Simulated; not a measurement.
**CH₆BFGe: single points with varied inputs**

How do the results and run time of CH₆BFGe respond when the settings are drawn wide?

Method: the settings change from run to run; program: unnamed code, Gaussian basis.

## Step 1: The molecule

The structure was relaxed beforehand with PBE0-D4 in a triple-zeta def2 set.

SMILES `C[B](F)[GeH3]`, 10 atoms, charge 0, spin multiplicity 1.

Atoms are counted from 1 here; the program's logs count them from 0.

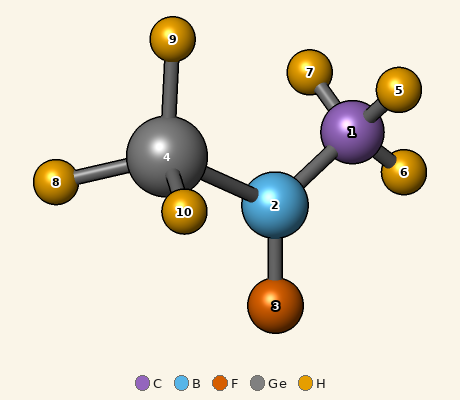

The structure; carbon purple, boron blue, fluorine orange, germanium grey, hydrogen amber; atoms are numbered from 1 in the order of the file.

## Step 2: r2SCAN/def2-SVPD

Set apart from the defaults: charge -1, multiplicity 2, finite nuclei, high accuracy.

in.yaml reads:

```yaml
crystal:
  periodic: [false, false, false]
  atoms:
    - {symbol: C, position_ang: [-0.230807, 1.092409, -1.166122]}
    - {symbol: B, position_ang: [0.464981, -0.153891, -0.548470]}
    - {symbol: F, position_ang: [1.409848, -0.781668, -1.240417]}
    - {symbol: Ge, position_ang: [0.016691, -0.944264, 1.332889]}
    - {symbol: H, position_ang: [-0.134434, 1.949948, -0.490617]}
    - {symbol: H, position_ang: [0.154520, 1.365994, -2.150544]}
    - {symbol: H, position_ang: [-1.309508, 0.911468, -1.242915]}
    - {symbol: H, position_ang: [-0.457357, -2.405208, 1.219257]}
    - {symbol: H, position_ang: [-1.090013, -0.146605, 2.046857]}
    - {symbol: H, position_ang: [1.259178, -0.939282, 2.242984]}
basis:
  gaussian: {orbitals: def2-SVPD, nuclear_model: gaussian}
total_charge: -1
magnetization: {spin_polarized: true, initial_magnetization: 1}
hamiltonian: {xc: {name: r2SCAN}}
accuracy: high
output: {forces: true}
```

On the command line:

```
$ dft run in.yaml --threads 4 --pin off --events-out ev --progress --plain --max-ram 10444MiB
```

What it wrote, shortened:

```text
Functional definition: r2SCAN
  name "r2SCAN"
  cite "Furness, Kaplan, Ning, Perdew & Sun, J. Phys. Chem. Lett. 11, 8208 (2020) doi:10.1021/acs.jpclett.0c02405"
  cite "Furness, Kaplan, Ning, Perdew & Sun, J. Phys. Chem. Lett. 11, 9248 (2020) doi:10.1021/acs.jpclett.0c03077"
  parent r2scan
[...]
3002 factors; integrals over basis functions are off by at most 4.5e-9 eV
[...]
mean field -61033.96871566 eV, -2242.9569799905 hartree, gradient 5.4e-8 eV, S^2 0.757891; 4 other end points of the search recorded, 0 dependent functions left out
[...]
reference -61033.96872101 eV, -2242.9569801872 hartree; 30, 29 occupied and 119, 120 virtual orbitals, 3002 factors
Total energy: -61033.96872101 eV, -2242.9569801872 hartree
Atom 0 at    -0.230807     1.092409    -1.166122 Å, force    -0.619018     0.470125     0.247544 eV/Å
Atom 1 at     0.464981    -0.153891    -0.548470 Å, force    -1.791707     0.306706     2.724496 eV/Å
Atom 2 at     1.409848    -0.781668    -1.240417 Å, force     2.457841    -1.619201    -1.858407 eV/Å
Atom 3 at     0.016691    -0.944264     1.332889 Å, force     0.286867     1.001640    -1.901229 eV/Å
Atom 4 at    -0.134434     1.949948    -0.490617 Å, force     0.010641     0.534707    -0.036573 eV/Å
Atom 5 at     0.154520     1.365994    -2.150544 Å, force     0.147520     0.119815    -0.377367 eV/Å
Atom 6 at    -1.309508     0.911468    -1.242915 Å, force    -0.428921     0.189120    -0.323957 eV/Å
Atom 7 at    -0.457357    -2.405208     1.219257 Å, force    -0.117037    -0.647920     0.505133 eV/Å
Atom 8 at    -1.090013    -0.146605     2.046857 Å, force    -0.176748    -0.005649     0.306933 eV/Å
Atom 9 at     1.259178    -0.939282     2.242984 Å, force     0.230561    -0.349344     0.713426 eV/Å
Dipole moment:    -0.110623     0.004660     0.168439 e Å
```

Wall time 9.5 s (4 threads of AMD EPYC 9R45, shared host); peak memory 0.88 GiB.

Largest force 3.481 eV/Å, ⟨S²⟩ 0.758.

## Step 3: B2PLYP/def2-TZVPD

Set apart from the defaults: multiplicity 3, high accuracy.

Edit in.yaml of step 2 so:

```diff
@@ -14,6 +14,5 @@
 basis:
-  gaussian: {orbitals: def2-SVPD, nuclear_model: gaussian}
-total_charge: -1
-magnetization: {spin_polarized: true, initial_magnetization: 1}
-hamiltonian: {xc: {name: r2SCAN}}
+  gaussian: {orbitals: def2-TZVPD}
+magnetization: {spin_polarized: true, initial_magnetization: 2}
+hamiltonian: {xc: {name: B2PLYP}}
 accuracy: high
```

The command is unchanged.

What it wrote, shortened:

```text
Functional definition: B2PLYP
  name "B2PLYP"
  cite "Grimme, J. Chem. Phys. 124, 034108 (2006) doi:10.1063/1.2148954"
  cite "Becke, Phys. Rev. A 38, 3098 (1988) doi:10.1103/PhysRevA.38.3098"
  cite "Lee, Yang & Parr, Phys. Rev. B 37, 785 (1988) doi:10.1103/PhysRevB.37.785"
[...]
3660 factors; integrals over basis functions are off by at most 4.7e-9 eV
[...]
mean field -61024.64458146 eV, -2242.6143243791 hartree, gradient 2.1e-8 eV, S^2 2.007526; 0 other end points of the search recorded, 0 dependent functions left out
12 core orbitals not correlated: weight in the atoms' cores, before any rotation towards them, 1.000 or more for the frozen orbitals, at most 0.000 for the correlated occupied ones
reference -61024.64461314 eV, -2242.6143255432 hartree; 18, 16 occupied and 192, 194 virtual orbitals, 3660 factors
second order -25.38334980 eV of doubles, -0.00000000 eV of singles
[...]
Atom 0 at    -0.230807     1.092409    -1.166122 Å, force    -1.942275     1.490823     0.956787 eV/Å
Atom 1 at     0.464981    -0.153891    -0.548470 Å, force     0.777862    -0.187672    -0.937723 eV/Å
Atom 2 at     1.409848    -0.781668    -1.240417 Å, force     0.844615    -1.013602     0.006567 eV/Å
Atom 3 at     0.016691    -0.944264     1.332889 Å, force    -0.452653    -0.188131     1.039629 eV/Å
Atom 4 at    -0.134434     1.949948    -0.490617 Å, force     0.025094     0.122059    -0.294021 eV/Å
Atom 5 at     0.154520     1.365994    -2.150544 Å, force     0.306962    -0.429769     0.147372 eV/Å
Atom 6 at    -1.309508     0.911468    -1.242915 Å, force     0.073577     0.181385    -0.265493 eV/Å
Atom 7 at    -0.457357    -2.405208     1.219257 Å, force     0.042505    -0.177086    -0.207118 eV/Å
Atom 8 at    -1.090013    -0.146605     2.046857 Å, force     0.059712     0.191531    -0.373779 eV/Å
Atom 9 at     1.259178    -0.939282     2.242984 Å, force     0.264602     0.010463    -0.072219 eV/Å
Dipole moment:    -0.222604     0.103789     0.219825 e Å
```

Run time: 33 s. Hardware: 4 threads of AMD EPYC 9R45, shared host; peak memory 1.8 GiB.

Largest force 2.629 eV/Å, dipole 1.58 D, ⟨S²⟩ 2.008.

## Step 4: r2SCAN/cc-pVTZ-DK

Options: multiplicity 3, restricted open-shell orbitals, coordinates scaled by 0.96, D3(BJ) with three-body dispersion.

in.yaml reads:

```yaml
crystal:
  periodic: [false, false, false]
  atoms:
    - {symbol: C, position_ang: [-0.221575, 1.048712, -1.119477]}
    - {symbol: B, position_ang: [0.446381, -0.147736, -0.526532]}
    - {symbol: F, position_ang: [1.353454, -0.750401, -1.190800]}
    - {symbol: Ge, position_ang: [0.016023, -0.906493, 1.279574]}
    - {symbol: H, position_ang: [-0.129056, 1.871950, -0.470992]}
    - {symbol: H, position_ang: [0.148340, 1.311355, -2.064522]}
    - {symbol: H, position_ang: [-1.257127, 0.875009, -1.193199]}
    - {symbol: H, position_ang: [-0.439062, -2.309000, 1.170486]}
    - {symbol: H, position_ang: [-1.046413, -0.140741, 1.964983]}
    - {symbol: H, position_ang: [1.208811, -0.901711, 2.153264]}
basis:
  gaussian: {orbitals: cc-pVTZ-DK}
magnetization: {spin_polarized: false, initial_magnetization: 2}
hamiltonian: {xc: {name: r2SCAN}, dispersion: d3bjatm}
```

The command is unchanged.

What it wrote:

```text
Functional definition: r2SCAN
  name "r2SCAN"
  cite "Furness, Kaplan, Ning, Perdew & Sun, J. Phys. Chem. Lett. 11, 8208 (2020) doi:10.1021/acs.jpclett.0c02405"
  cite "Furness, Kaplan, Ning, Perdew & Sun, J. Phys. Chem. Lett. 11, 9248 (2020) doi:10.1021/acs.jpclett.0c03077"
  parent r2scan
  parameter k0 = 0.174
  parameter k1 = 0.065
  parameter a1 = 4.9479
  exchange = r2scan_x(k0 = k0, k1 = k1, a1 = a1)
  correlation = r2scan_c
1257 factors; their error is unknown
mean field evaluation 1: about -61629.8287 eV, gradient 6.2e1 eV
mean field evaluation 2: about -61612.6724 eV, gradient 8.6e1 eV
mean field evaluation 4: about -61638.1179 eV, gradient 5.8e0 eV
mean field evaluation 8: about -61638.2253 eV, gradient 1.2e-1 eV
mean field evaluation 16: about -61638.2051 eV, gradient 8.9e-4 eV
mean field -61638.20511526 eV, -2265.1622581097 hartree, gradient 3.2e-5 eV, S^2 2.000000; 0 other end points of the search recorded, 0 dependent functions left out
reference -61638.20513167 eV, -2265.1622587130 hartree; 30, 28 occupied and 187, 189 virtual orbitals, 1257 factors
Total energy: -61638.25265552 eV, -2265.1640051821 hartree
Relativity: scalar
```

Wall time 3.4 s (4 threads of AMD EPYC 9R45, shared host); peak memory 0.5 GiB.

## Step 5: B2GP-PLYP/aug-cc-pVTZ

Options: charge -1, multiplicity 2, density fitting with cc-pVTZ-jkfit.

in.yaml reads:

```yaml
crystal:
  periodic: [false, false, false]
  atoms:
    - {symbol: C, position_ang: [-0.230807, 1.092409, -1.166122]}
    - {symbol: B, position_ang: [0.464981, -0.153891, -0.548470]}
    - {symbol: F, position_ang: [1.409848, -0.781668, -1.240417]}
    - {symbol: Ge, position_ang: [0.016691, -0.944264, 1.332889]}
    - {symbol: H, position_ang: [-0.134434, 1.949948, -0.490617]}
    - {symbol: H, position_ang: [0.154520, 1.365994, -2.150544]}
    - {symbol: H, position_ang: [-1.309508, 0.911468, -1.242915]}
    - {symbol: H, position_ang: [-0.457357, -2.405208, 1.219257]}
    - {symbol: H, position_ang: [-1.090013, -0.146605, 2.046857]}
    - {symbol: H, position_ang: [1.259178, -0.939282, 2.242984]}
basis:
  gaussian: {orbitals: aug-cc-pVTZ, fitting: {mean_field: cc-pVTZ-jkfit}}
total_charge: -1
magnetization: {spin_polarized: true, initial_magnetization: 1}
hamiltonian: {xc: {name: B2GP-PLYP}}
```

Launched as before.

What it wrote, shortened:

```text
Functional definition: B2GP-PLYP
  name "B2GP-PLYP"
  cite "Karton, Tarnopolsky, Lamère, Schatz & Martin, J. Phys. Chem. A 112, 12868 (2008) doi:10.1021/jp801805p"
  cite "Becke, Phys. Rev. A 38, 3098 (1988) doi:10.1103/PhysRevA.38.3098"
  cite "Lee, Yang & Parr, Phys. Rev. B 37, 785 (1988) doi:10.1103/PhysRevB.37.785"
[...]
624 factors; integrals over basis functions are off by at most 8.3e-1 eV
[...]
mean field -61023.25976910 eV, -2242.5634334635 hartree, gradient 4.3e-6 eV, S^2 0.750048; 11 other end points of the search recorded, 0 dependent functions left out
12 core orbitals not correlated: weight in the atoms' cores, before any rotation towards them, 1.000 or more for the frozen orbitals, at most 0.000 for the correlated occupied ones
reference -61023.25986879 eV, -2242.5634371270 hartree; 18, 17 occupied and 305, 306 virtual orbitals, 624 factors
second order -23.74722193 eV of doubles, -0.00000000 eV of singles
Total energy: -61031.80886869 eV, -2242.8776070784 hartree
```

Run time: 25 s. Hardware: 4 threads of AMD EPYC 9R45, shared host; peak memory 1.3 GiB.

⟨S²⟩ 0.750.

## Step 6: rPW86-PBE/x2c-TZVPPall

Options: atoms shaken by 0.15 Å, rVV10 dispersion, high accuracy.

in.yaml reads:

```yaml
crystal:
  periodic: [false, false, false]
  atoms:
    - {symbol: C, position_ang: [0.010444, 1.121757, -1.342779]}
    - {symbol: B, position_ang: [0.309546, 0.203199, -0.740862]}
    - {symbol: F, position_ang: [1.380696, -0.561250, -1.158461]}
    - {symbol: Ge, position_ang: [-0.221163, -0.945634, 1.439444]}
    - {symbol: H, position_ang: [0.062849, 2.210557, -0.628356]}
    - {symbol: H, position_ang: [0.014073, 1.465411, -1.962214]}
    - {symbol: H, position_ang: [-1.321079, 1.101976, -0.933443]}
    - {symbol: H, position_ang: [-0.275327, -2.456902, 1.254825]}
    - {symbol: H, position_ang: [-0.864563, -0.351124, 1.979305]}
    - {symbol: H, position_ang: [1.279654, -0.993932, 2.435104]}
basis:
  gaussian: {orbitals: x2c-TZVPPall}
hamiltonian: {xc: {name: rPW86-PBE}, dispersion: rvv10}
accuracy: high
```

Launched as before.

What it wrote, shortened:

```text
Functional definition: rPW86-PBE+rVV10
  name "rPW86-PBE+rVV10"
  cite "Murray, Lee & Langreth, J. Chem. Theory Comput. 5, 2754 (2009) doi:10.1021/ct900365q"
  cite "Perdew, Burke & Ernzerhof, Phys. Rev. Lett. 77, 3865 (1996) doi:10.1103/PhysRevLett.77.3865"
  cite "Vydrov & Van Voorhis, J. Chem. Phys. 133, 244103 (2010) doi:10.1063/1.3521275"
  cite "Sabatini, Gorni & de Gironcoli, Phys. Rev. B 87, 041108(R) (2013) doi:10.1103/PhysRevB.87.041108"
  parent "pbe"
[...]
3861 factors; integrals over basis functions are off by at most 2.3e-8 eV
[...]
mean field -61655.62553076 eV, -2265.8024465715 hartree, gradient 3.2e-8 eV, S^2 0.000000; 0 other end points of the search recorded, 0 dependent functions left out
reference -61655.62554587 eV, -2265.8024471267 hartree; 29, 29 occupied and 196, 196 virtual orbitals, 3861 factors
Total energy: -61655.62554587 eV, -2265.8024471267 hartree
Relativity: scalar
```

Run time: 12 s. Hardware: 4 threads of AMD EPYC 9R45, shared host; peak memory 1.4 GiB.

(Part 1 of 2 ends here.)
